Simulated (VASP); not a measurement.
# LaAs: electron bands

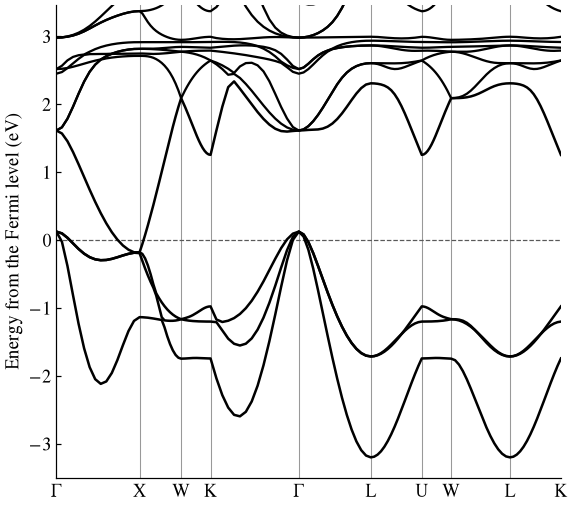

LaAs in the cubic space group Fm3̄m, with a = 6.151 Å. The bands below were computed with PBEsol in VASP (11 × 11 × 11 k-points). Zero is the Fermi level.

There is no gap: four bands pass through the Fermi level on the path. The lowest of them runs from −3.20 eV at L to 0.12 eV at Γ. Another, higher up, runs from −1.72 eV at L to 0.12 eV at Γ. The run leaves out spin–orbit coupling, which splits some of these bands by up to a few tenths of an eV.

Measured cost: 30 s on 2 MPI ranks of AMD EPYC 9R45 (Zen 5), shared host (VASP, SCF and bands, PBEsol, LaAs, 2 atoms, k-mesh 11×11×11, cutoff 400 eV).
